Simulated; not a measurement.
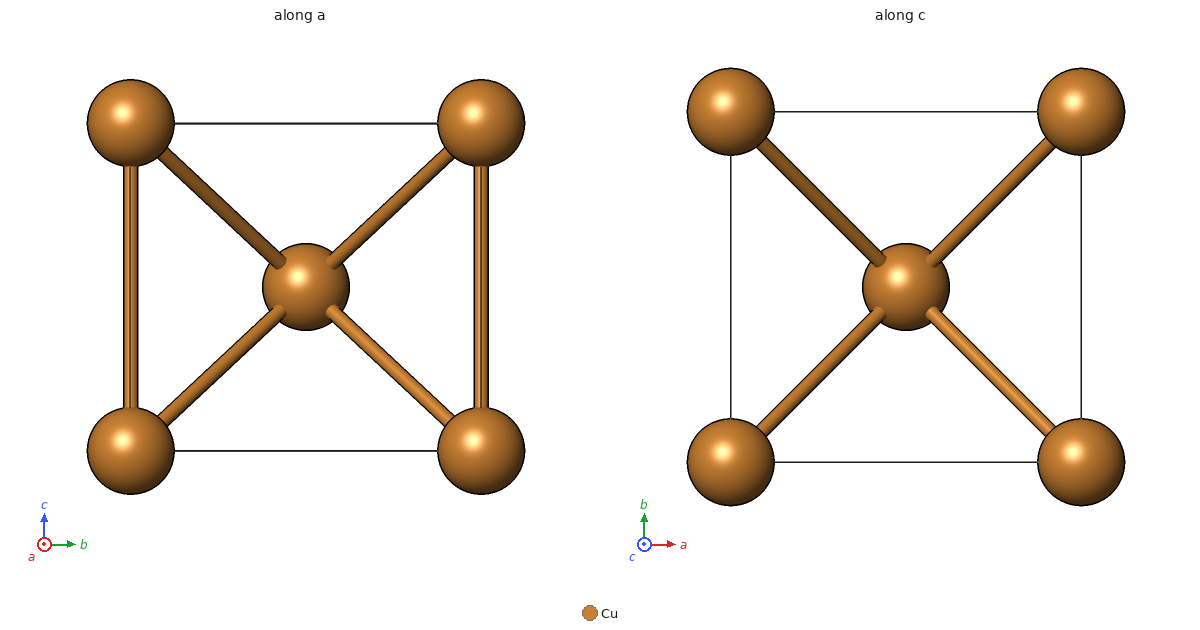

This ball-and-stick model is shown along the a axis and along the c axis. The frame is the conventional unit cell; atoms at its boundary are shown with their periodic copies.

Cu, space group I4/mmm (No. 139), a = 2.95 Å, b = 2.95 Å, c = 2.76 Å, α = 90.00°, β = 90.00°, γ = 90.00°.

Results below were computed with an electronic-structure code, DFT PBE, scalar-relativistic, plane waves, PAW; the settings were a cutoff energy of 420 eV, k-points about 0.18 Å⁻¹ apart, Gaussian smearing of 0.15 eV, no spin polarisation.

### Predict the gap.

A metal: bands cross the Fermi level.

### What pressure does the calculation give for this cell?

The computed pressure is 0.0 GPa, close to zero.

Source of the structure: a structure listed in the Materials Project. Earlier steps of the study may have refined or changed the cell and positions. It was run through an electronic-structure code as a DFT input.

The PBE single point behind this (4 atoms in its input) took 23 s (wall time) on one thread of Arm Neoverse V2, with a peak memory of 0.49 GiB. The host was shared, and the program was a development build.
